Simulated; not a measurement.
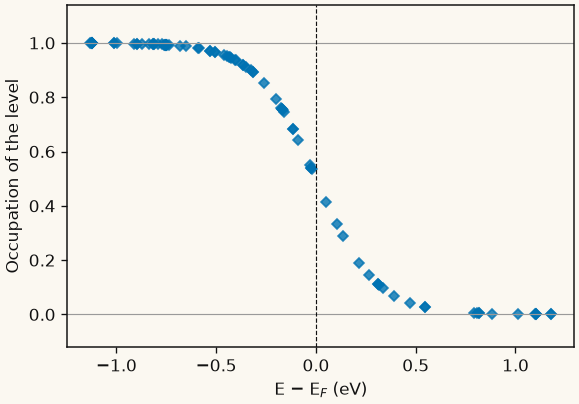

Occupations of the one-electron levels of the k mesh against their energy, from a run on Cr₃GaN, space group Pm-3m (No. 221), 5 atoms in the cell, with the program.

**Which smearing scheme was used (Fermi-Dirac, Gaussian, Methfessel-Paxton or cold), and about what width?**

Fermi-Dirac smearing with a width of 0.15 eV. The occupations stay between 0 and 1 and have long exponential tails; the slope at the Fermi level is 1/(4 × width).

The run behind this (5 atoms in its input) took 8.6 s of wall time on one thread of Arm Neoverse V1. The host was shared with other jobs. The program was a development build.
